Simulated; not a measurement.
**Geometry relaxation, with input and output: SnO₂ (part 1 of 2)**

- system: SnO₂ (P1, 12 atoms in the cell)
- method: DFT r2SCAN, scalar-relativistic, plane waves, PAW, no spin polarisation

The structure derives from a Materials Project entry. It belongs to a series of runs on one base structure; here: all Sn atoms moved 0.2 A in one direction; relaxed back. Figures and captions count atoms from 1; the log counts them from 0 in places.

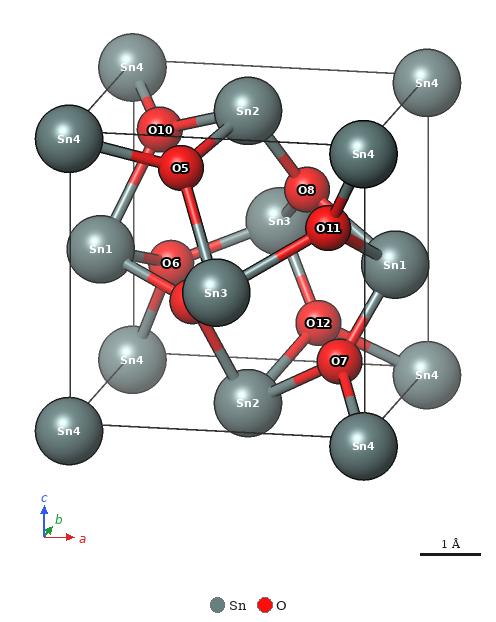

**Figure 1.** The input geometry (ball-and-stick view of the cell of the calculation, seen slightly off an axis; atoms are numbered from 1 in the order of the input). An atom can appear more than once, as a periodic image. Near neighbours in the periodic cell (some may lie outside the picture): Sn has 6 O at 1.90 to 2.27 Å; O has 3 Sn at 1.90 to 2.27 Å.

Input file
```yaml
crystal:
  lattice:
    - [5.1011480293, 0.0, 0.0]
    - [0.0, 5.1011480293, 0.0]
    - [0.0, 0.0, 5.1011480293]
  atoms:
    - { symbol: Sn, position: [-0.00328801, 0.497450019, 0.4741954117] }
    - { symbol: Sn, position: [0.49671199, 0.497450019, -0.0258045883] }
    - { symbol: Sn, position: [0.49671199, -0.002549981, 0.4741954117] }
    - { symbol: Sn, position: [-0.00328801, -0.002549981, -0.0258045883] }
    - { symbol: O, position: [0.3413739981, 0.1615449974, 0.8526322872] }
    - { symbol: O, position: [0.1619140119, 0.8410049836, 0.3526322872] }
    - { symbol: O, position: [0.8413739981, 0.3410049836, 0.173172301] }
    - { symbol: O, position: [0.6619140119, 0.6615449974, 0.673172301] }
    - { symbol: O, position: [0.3413739981, 0.3410049836, 0.3526322872] }
    - { symbol: O, position: [0.1619140119, 0.6615449974, 0.8526322872] }
    - { symbol: O, position: [0.8413739981, 0.1615449974, 0.673172301] }
    - { symbol: O, position: [0.6619140119, 0.8410049836, 0.173172301] }
basis:
  ecutwfc: 500
kpoints:
  mp_grid: { grid: [4, 4, 4] }
hamiltonian:
  xc: r2scan
scf:
  occupations: { method: gaussian, width: 0.05 }
output:
  forces: true
  stress: true
  eigenvalues: true
relax:
  adjacent_minimum: "off"
  f_tol: 0.01
  max_steps: 80
  cell: { stress_tol: 0.1 }
```

Machine: 2 threads of AMD EPYC (Zen 2), 64 GiB of memory available, shared host.

Launched with:
```bash
dft run input.yaml --threads 2 --pin off --max-ram 5120MiB --backend cpu --events-out ev --progress --plain --runs-dir out
```

The program's output
```
Engine: dft, x86_64-unknown-linux-gnu
Pseudopotentials: kind: paw
Pseudopotential: Sn, paw, valence charge 14, recommended cutoff 500 eV (meta_gga), Sn.paw
Pseudopotential: O, paw, valence charge 6, recommended cutoff 500 eV (meta_gga), O.paw
Functional definition: r2SCAN
  parameter k0 = 0.174
  parameter k1 = 0.065
  parameter a1 = 4.9479
  exchange = r2scan_x(k0 = k0, k1 = k1, a1 = a1)
  correlation = r2scan_c
Crystal: 12 atoms, lattice volume = 132.741 Å³
Basis set: ecut = 500 eV, 3407 PW (Γ), exchange–correlation on 160×160×160 points (64 copies of the dense FFT grid, shifted against one another)
Bands: 64, of which v1, the nominal top of the filled ones, is band 52 counted from 1 (51 counted from 0)
Symmetry: 1 space group operations
Space group: P1 (ITA 1), of the structure as read, at distance tolerance 5.1e-5 Å
k-points: 36 of 64 (time reversal used)
Non-local potential: Sn, projectors of the file, l = 0: 2, l = 1: 2, l = 2: 2, l = 3: 2
Non-local potential: O, projectors of the file, l = 0: 2, l = 1: 2, l = 2: 1
PAW form: soft (Blöchl's): semilocal exchange-correlation on the pseudo side does not see the compensation charge
PAW frozen core: Sn, regenerated for the run's functional (the file was generated under x = pbe(κ = 0.804, μ = 0.2195149727645171), c = pbe(β = 0.06672455060314922))
PAW frozen core: O, regenerated for the run's functional (the file was generated under x = pbe(κ = 0.804, μ = 0.2195149727645171), c = pbe(β = 0.06672455060314922))
PAW one-centre angular grid: Sn, 590 points (default); XC on 249 of its mesh's 2787 points in the sphere
PAW one-centre angular grid: O, 302 points (default); XC on 160 Gauss nodes
Initial density: superposition of atomic densities (neutral atoms: chi_scale 0, normalization atom), corrected by the library's trained network
Initial wavefunctions: pseudopotential atomic-orbital guess
Functional: x = r2scan, c = r2scan; τ floored in thin density (d = 2e-4 eV/Å³)
SCF iter   1: F=—  HF=-28702.307103 eV  |F-HF|=—  |Δ(HF+E_count)|=         —  Δρ=1.11e-2  dr2=1.32e-1  dr2_τ=5.71e-1  ethr=1.77e-3  ⟨swp⟩=5.8  Hψ=9547  notcnv=0  defer=91
preconditioner: auto → Resta (q_TF=auto, 2.620 Å⁻¹)  ε∞=3.5  [insulator: Δε(μ)=1.645 eV  Ē_g=20.584 eV  σ=0.050 eV  W_gap=1.00  n_scr=32 (ndim 8)  ℏωp=32.9 eV  f_vac=0.000  D(μ)=0.00/eV (n_scr^D=0)  ε∞_Penn≈3.5]
SCF iter   2: F=—  HF=-28702.525856 eV  |F-HF|=—  |Δ(HF+E_count)|=   2.19e-1  Δρ=6.51e-3  dr2=3.32e-2  dr2_τ=2.25e-3  ethr=1.27e-4  ⟨swp⟩=2.0  Hψ=3964  notcnv=0  defer=272
SCF iter   3: F=—  HF=-28702.523275 eV  |F-HF|=—  |Δ(HF+E_count)|=   2.58e-3  Δρ=1.06e-3  dr2=1.06e-3  dr2_τ=1.86e-4  ethr=3.19e-5  ⟨swp⟩=2.0  Hψ=2968  notcnv=0  defer=272
SCF iter   4: F=—  HF=-28702.523397 eV  |F-HF|=—  |Δ(HF+E_count)|=   1.23e-4  Δρ=4.19e-4  dr2=1.71e-4  dr2_τ=3.09e-5  ethr=1.02e-6  ⟨swp⟩=2.1  Hψ=3131  notcnv=0  defer=272
SCF iter   5: F=—  HF=-28702.523377 eV  |F-HF|=—  |Δ(HF+E_count)|=   1.99e-5  Δρ=1.33e-4  dr2=1.64e-5  dr2_τ=2.26e-6  ethr=1.64e-7  ⟨swp⟩=2.0  Hψ=3148  notcnv=0  defer=272
SCF iter   6: F=—  HF=-28702.523395 eV  |F-HF|=—  |Δ(HF+E_count)|=   1.80e-5  Δρ=2.65e-5  dr2=7.97e-7  dr2_τ=7.05e-8  ethr=1.58e-8  ⟨swp⟩=2.0  Hψ=2907  notcnv=0  defer=272
SCF iter   7: F=—  HF=-28702.523396 eV  |F-HF|=—  |Δ(HF+E_count)|=   1.76e-7  Δρ=1.43e-5  dr2=2.17e-7  dr2_τ=2.94e-8  ethr=9.62e-11  ⟨swp⟩=12.2  Hψ=12178  notcnv=0
SCF iter   8: F=-28702.523396 eV  HF=-28702.523396 eV  |F-HF|=1.56e-10  |Δ(HF+E_count)|=   3.89e-8  Δρ=2.68e-6  dr2=7.71e-9  dr2_τ=1.04e-9  ethr=9.62e-11  ⟨swp⟩=5.0  Hψ=7675  notcnv=0
SCF 1 converged in 8 iterations: F = -28702.523396 eV  dr2 = 7.71e-9
  greatest PAW one-centre occupation: 0.995 electrons in one spin orbital (limit 2), on the Sn atom at site 0 (counted from 0), in its partial waves of l = 2
relax step   1: F+E_penalty+E_count = -28702.52339562 eV  Δ(F+E_penalty+E_count) = +0.000e0 eV  max|allowed force component| = 3.029e0 eV/Å  Δτ_max = 0.0000 Å  P = +5.099 GPa  Ω = 132.741 Å³  (8 SCF iters, dr2 threshold 1.00e-7 eV, accepted)
Crystal: 12 atoms, lattice volume = 132.316 Å³
Basis set: ecut = 500 eV, 3391 PW (Γ), exchange–correlation on 160×160×160 points (64 copies of the dense FFT grid, shifted against one another)
Initial density: handed on by an earlier stage of this run
Initial wavefunctions: those handed on with the density
iter 1 solved again at ethr=9.98e-5 eV; its pass at ethr=3.10e-3 eV (dr2=1.04e-1 eV) is discarded
SCF iter   1: F=—  HF=-28703.222486 eV  |F-HF|=—  |Δ(HF+E_count)|=         —  Δρ=1.18e-2  dr2=1.07e-1  dr2_τ=1.21e0  ethr=9.98e-5  ⟨swp⟩=2.3  Hψ=9857  notcnv=0
preconditioner: auto → Resta (q_TF=auto, 2.621 Å⁻¹)  ε∞=3.6  [insulator: Δε(μ)=1.572 eV  Ē_g=20.520 eV  σ=0.050 eV  W_gap=1.00  n_scr=32 (ndim 8)  ℏωp=32.9 eV  f_vac=0.000  D(μ)=0.00/eV (n_scr^D=0)  ε∞_Penn≈3.6]
SCF iter   2: F=—  HF=-28703.289001 eV  |F-HF|=—  |Δ(HF+E_count)|=   6.65e-2  Δρ=5.46e-3  dr2=1.83e-2  dr2_τ=2.08e-3  ethr=9.98e-5  ⟨swp⟩=2.5  Hψ=4663  notcnv=0
SCF iter   3: F=—  HF=-28703.289686 eV  |F-HF|=—  |Δ(HF+E_count)|=   6.84e-4  Δρ=1.76e-3  dr2=2.36e-3  dr2_τ=3.97e-4  ethr=1.76e-5  ⟨swp⟩=2.5  Hψ=4420  notcnv=0
SCF iter   4: F=—  HF=-28703.290276 eV  |F-HF|=—  |Δ(HF+E_count)|=   5.90e-4  Δρ=6.47e-4  dr2=3.14e-4  dr2_τ=5.82e-5  ethr=2.27e-6  ⟨swp⟩=3.0  Hψ=4148  notcnv=0
SCF iter   5: F=—  HF=-28703.290351 eV  |F-HF|=—  |Δ(HF+E_count)|=   7.57e-5  Δρ=1.95e-4  dr2=3.13e-5  dr2_τ=3.50e-6  ethr=3.02e-7  ⟨swp⟩=2.0  Hψ=3248  notcnv=0
SCF iter   6: F=—  HF=-28703.290360 eV  |F-HF|=—  |Δ(HF+E_count)|=   9.03e-6  Δρ=4.80e-5  dr2=2.01e-6  dr2_τ=3.31e-7  ethr=3.01e-8  ⟨swp⟩=2.6  Hψ=3728  notcnv=0
SCF iter   7: F=-28703.290361 eV  HF=-28703.290361 eV  |F-HF|=7.80e-9  |Δ(HF+E_count)|=   3.71e-7  Δρ=2.03e-5  dr2=3.42e-7  dr2_τ=5.31e-8  ethr=1.15e-9  ⟨swp⟩=7.9  Hψ=10164  notcnv=0
SCF 2 converged in 7 iterations: F = -28703.290361 eV  dr2 = 3.42e-7
relax step   2: F+E_penalty+E_count = -28703.29036079 eV  Δ(F+E_penalty+E_count) = -7.670e-1 eV  max|allowed force component| = 1.529e0 eV/Å  Δτ_max = 0.0585 Å  P = +1.755 GPa  Ω = 132.316 Å³  energy of the carried Pulay correction = +2.465e-4 eV  (7 SCF iters, dr2 threshold 1.20e-6 eV, accepted)
Crystal: 12 atoms, lattice volume = 132.531 Å³
iter 1 solved again at ethr=3.66e-4 eV; its pass at ethr=3.10e-3 eV (dr2=3.81e-1 eV) is discarded
SCF iter   1: F=—  HF=-28703.420066 eV  |F-HF|=—  |Δ(HF+E_count)|=         —  Δρ=2.48e-2  dr2=3.85e-1  dr2_τ=2.19e0  ethr=3.66e-4  ⟨swp⟩=2.6  Hψ=11261  notcnv=0  defer=3
preconditioner: auto → Resta (q_TF=auto, 2.620 Å⁻¹)  ε∞=3.6  [insulator: Δε(μ)=1.538 eV  Ē_g=20.529 eV  σ=0.050 eV  W_gap=1.00  n_scr=32 (ndim 8)  ℏωp=32.9 eV  f_vac=0.000  D(μ)=0.00/eV (n_scr^D=0)  ε∞_Penn≈3.6]
SCF iter   2: F=—  HF=-28703.660841 eV  |F-HF|=—  |Δ(HF+E_count)|=   2.41e-1  Δρ=1.05e-2  dr2=5.43e-2  dr2_τ=4.48e-3  ethr=3.66e-4  ⟨swp⟩=3.3  Hψ=5055  notcnv=0
SCF iter   3: F=—  HF=-28703.664105 eV  |F-HF|=—  |Δ(HF+E_count)|=   3.26e-3  Δρ=2.81e-3  dr2=5.02e-3  dr2_τ=4.83e-4  ethr=5.22e-5  ⟨swp⟩=2.1  Hψ=4610  notcnv=0
SCF iter   4: F=—  HF=-28703.667180 eV  |F-HF|=—  |Δ(HF+E_count)|=   3.08e-3  Δρ=1.12e-3  dr2=1.41e-3  dr2_τ=1.96e-4  ethr=4.83e-6  ⟨swp⟩=2.0  Hψ=4170  notcnv=0
SCF iter   5: F=—  HF=-28703.667012 eV  |F-HF|=—  |Δ(HF+E_count)|=   1.68e-4  Δρ=3.45e-4  dr2=1.59e-4  dr2_τ=1.54e-5  ethr=1.36e-6  ⟨swp⟩=2.0  Hψ=3202  notcnv=0
SCF iter   6: F=—  HF=-28703.667009 eV  |F-HF|=—  |Δ(HF+E_count)|=   3.51e-6  Δρ=6.16e-5  dr2=3.52e-6  dr2_τ=4.51e-7  ethr=1.53e-7  ⟨swp⟩=2.0  Hψ=3915  notcnv=0
SCF iter   7: F=-28703.667012 eV  HF=-28703.667013 eV  |F-HF|=4.58e-7  |Δ(HF+E_count)|=   3.78e-6  Δρ=3.59e-5  dr2=1.12e-6  dr2_τ=1.96e-7  ethr=1.15e-9  ⟨swp⟩=8.4  Hψ=11268  notcnv=0
SCF 3 converged in 7 iterations: F = -28703.667012 eV  dr2 = 1.12e-6
relax step   3: F+E_penalty+E_count = -28703.66701225 eV  Δ(F+E_penalty+E_count) = -3.767e-1 eV  max|allowed force component| = 2.679e-2 eV/Å  Δτ_max = 0.1038 Å  P = +0.342 GPa  Ω = 132.531 Å³  energy of the carried Pulay correction = +1.216e-4 eV  (7 SCF iters, dr2 threshold 1.20e-6 eV, accepted)
Crystal: 12 atoms, lattice volume = 132.773 Å³
iter 1 solved again at ethr=6.71e-7 eV; its pass at ethr=3.10e-3 eV (dr2=6.98e-4 eV) is discarded
SCF iter   1: F=—  HF=-28703.666738 eV  |F-HF|=—  |Δ(HF+E_count)|=         —  Δρ=1.24e-3  dr2=7.38e-4  dr2_τ=1.11e-2  ethr=6.71e-7  ⟨swp⟩=2.1  Hψ=8018  notcnv=0
preconditioner: auto → Resta (q_TF=auto, 2.619 Å⁻¹)  ε∞=3.6  [insulator: Δε(μ)=1.611 eV  Ē_g=20.538 eV  σ=0.050 eV  W_gap=1.00  n_scr=32 (ndim 8)  ℏωp=32.9 eV  f_vac=0.000  D(μ)=0.00/eV (n_scr^D=0)  ε∞_Penn≈3.6]
SCF iter   2: F=—  HF=-28703.667487 eV  |F-HF|=—  |Δ(HF+E_count)|=   7.48e-4  Δρ=6.15e-4  dr2=1.98e-4  dr2_τ=1.50e-5  ethr=6.71e-7  ⟨swp⟩=2.0  Hψ=4146  notcnv=0
SCF iter   3: F=—  HF=-28703.667492 eV  |F-HF|=—  |Δ(HF+E_count)|=   5.57e-6  Δρ=1.29e-4  dr2=1.19e-5  dr2_τ=2.41e-6  ethr=1.90e-7  ⟨swp⟩=3.0  Hψ=4309  notcnv=0
SCF iter   4: F=—  HF=-28703.667499 eV  |F-HF|=—  |Δ(HF+E_count)|=   6.71e-6  Δρ=4.49e-5  dr2=1.74e-6  dr2_τ=2.67e-7  ethr=1.14e-8  ⟨swp⟩=2.1  Hψ=3392  notcnv=0
SCF iter   5: F=—  HF=-28703.667499 eV  |F-HF|=—  |Δ(HF+E_count)|=   3.71e-7  Δρ=2.31e-5  dr2=5.21e-7  dr2_τ=7.86e-8  ethr=4.61e-10  ⟨swp⟩=10.4  Hψ=11488  notcnv=0
SCF iter   6: F=-28703.667500 eV  HF=-28703.667500 eV  |F-HF|=7.76e-9  |Δ(HF+E_count)|=   2.28e-8  Δρ=6.25e-6  dr2=3.68e-8  dr2_τ=3.72e-9  ethr=4.61e-10  ⟨swp⟩=4.9  Hψ=7283  notcnv=0
SCF 4 converged in 6 iterations: F = -28703.667500 eV  dr2 = 3.68e-8
  greatest PAW one-centre occupation: 0.995 electrons in one spin orbital (limit 2), on the Sn atom at site 3 (counted from 0), in its partial waves of l = 2
relax step   4: F+E_penalty+E_count = -28703.66749951 eV  Δ(F+E_penalty+E_count) = -4.873e-4 eV  max|allowed force component| = 3.332e-3 eV/Å  Δτ_max = 0.0086 Å  P = -0.125 GPa  Ω = 132.773 Å³  energy of the carried Pulay correction = -1.870e-5 eV  (6 SCF iters, dr2 threshold 4.80e-7 eV, accepted)
Crystal: 12 atoms, lattice volume = 132.709 Å³
iter 1 solved again at ethr=2.28e-8 eV; its pass at ethr=3.10e-3 eV (dr2=2.38e-5 eV) is discarded
SCF iter   1: F=—  HF=-28703.667552 eV  |F-HF|=—  |Δ(HF+E_count)|=         —  Δρ=2.45e-4  dr2=2.64e-5  dr2_τ=4.46e-4  ethr=2.28e-8  ⟨swp⟩=2.0  Hψ=7632  notcnv=0
preconditioner: auto → Resta (q_TF=auto, 2.620 Å⁻¹)  ε∞=3.6  [insulator: Δε(μ)=1.620 eV  Ē_g=20.546 eV  σ=0.050 eV  W_gap=1.00  n_scr=32 (ndim 8)  ℏωp=32.9 eV  f_vac=0.000  D(μ)=0.00/eV (n_scr^D=0)  ε∞_Penn≈3.6]
SCF iter   2: F=—  HF=-28703.667585 eV  |F-HF|=—  |Δ(HF+E_count)|=   3.32e-5  Δρ=1.20e-4  dr2=7.24e-6  dr2_τ=5.94e-7  ethr=2.28e-8  ⟨swp⟩=2.0  Hψ=3476  notcnv=0
SCF iter   3: F=—  HF=-28703.667585 eV  |F-HF|=—  |Δ(HF+E_count)|=   1.10e-7  Δρ=2.42e-5  dr2=3.98e-7  dr2_τ=7.93e-8  ethr=6.96e-9  ⟨swp⟩=2.6  Hψ=3277  notcnv=0
SCF iter   4: F=-28703.667585 eV  HF=-28703.667585 eV  |F-HF|=9.56e-9  |Δ(HF+E_count)|=   2.29e-7  Δρ=6.81e-6  dr2=3.99e-8  dr2_τ=5.05e-9  ethr=4.50e-11  ⟨swp⟩=6.4  Hψ=10847  notcnv=0
SCF 5 converged in 4 iterations: F = -28703.667585 eV  dr2 = 3.99e-8
  greatest PAW one-centre occupation: 0.995 electrons in one spin orbital (limit 2), on the Sn atom at site 2 (counted from 0), in its partial waves of l = 2
relax step   5: F+E_penalty+E_count = -28703.66758538 eV  Δ(F+E_penalty+E_count) = -8.588e-5 eV  max|allowed force component| = 1.903e-4 eV/Å  Δτ_max = 0.0014 Å  P = -0.003 GPa  Ω = 132.709 Å³  energy of the carried Pulay correction = +1.822e-5 eV  (4 SCF iters, dr2 threshold 4.68e-8 eV, accepted)
Initial wavefunctions: pseudopotential atomic-orbital guess (no wavefunctions were taken with the density)
iter 1 solved again at ethr=5.92e-8 eV; its pass at ethr=3.10e-3 eV (dr2=6.16e-5 eV) is discarded
SCF iter   1: F=—  HF=-28703.667547 eV  |F-HF|=—  |Δ(HF+E_count)|=         —  Δρ=6.79e-6  dr2=3.59e-8  dr2_τ=6.54e-9  ethr=5.92e-8  ⟨swp⟩=3.3  Hψ=16211  notcnv=0
preconditioner: auto → Resta (q_TF=auto, 2.620 Å⁻¹)  ε∞=3.6  [insulator: Δε(μ)=1.620 eV  Ē_g=20.545 eV  σ=0.050 eV  W_gap=1.00  n_scr=32 (ndim 8)  ℏωp=32.9 eV  f_vac=0.000  D(μ)=0.00/eV (n_scr^D=0)  ε∞_Penn≈3.6]
SCF iter   2: F=—  HF=-28703.667547 eV  |F-HF|=—  |Δ(HF+E_count)|=   1.81e-7  Δρ=4.00e-6  dr2=1.43e-8  dr2_τ=1.16e-9  ethr=3.46e-11  ⟨swp⟩=3.0  Hψ=4535  notcnv=0
SCF iter   3: F=—  HF=-28703.667547 eV  |F-HF|=—  |Δ(HF+E_count)|=   9.05e-9  Δρ=2.29e-6  dr2=5.52e-9  dr2_τ=9.34e-10  ethr=1.37e-11  ⟨swp⟩=2.0  Hψ=3428  notcnv=0
SCF iter   4: F=-28703.667547 eV  HF=-28703.667547 eV  |F-HF|=6.91e-11  |Δ(HF+E_count)|=  8.37e-10  Δρ=4.66e-7  dr2=2.74e-10  dr2_τ=2.30e-11  ethr=1.00e-12  ⟨swp⟩=5.6  Hψ=9867  notcnv=0
SCF 6 converged in 4 iterations: F = -28703.667547 eV  dr2 = 2.74e-10
relax step   6: F+E_penalty+E_count = -28703.66754728 eV  Δ(F+E_penalty+E_count) = +3.810e-5 eV  max|allowed force component| = 1.616e-4 eV/Å  Δτ_max = 0.0000 Å  P = -0.009 GPa  Ω = 132.709 Å³  stress off target by 9.16e-3 GPa  SCF on the basis re-selected at this cell (its energy is not comparable with the rows above)  (4 SCF iters)
```

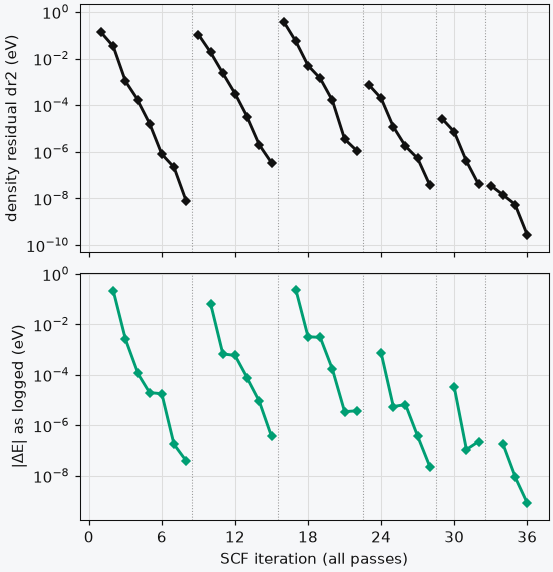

**Figure 2.** Convergence of the self-consistent field: density residual dr2 and size of the energy change against the SCF iteration. The dotted lines part the SCF passes of the relaxation: geometry steps, rejected trials and re-solves on a re-selected basis. The 6 passes take 4 to 8 iterations each, 36 in all.

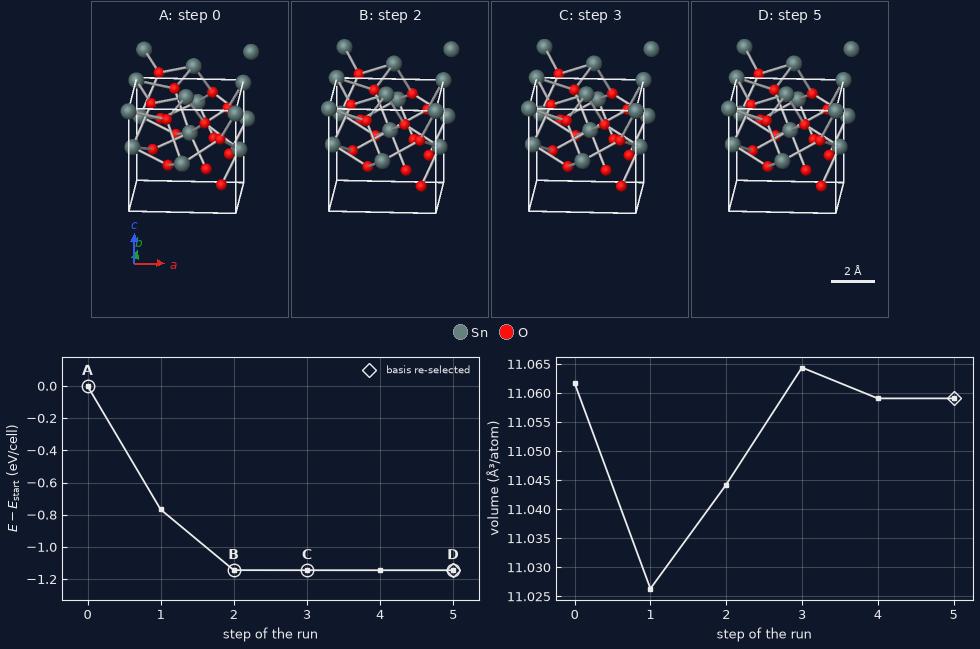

**Figure 3.** Frames of the relaxation (ball-and-stick view of the cell of the calculation, repeated 1 × 2 × 1, seen at an oblique angle) above the curves, on which the letters mark them (the first geometry is step 0 here and step 1 in the log).

Timing: the r2SCAN cell relaxation behind this (12 atoms in its input) took 2.7 min on 2 threads of AMD EPYC 7R32 (Zen 2). The machine was shared, so the time is rough. The program was a development build.
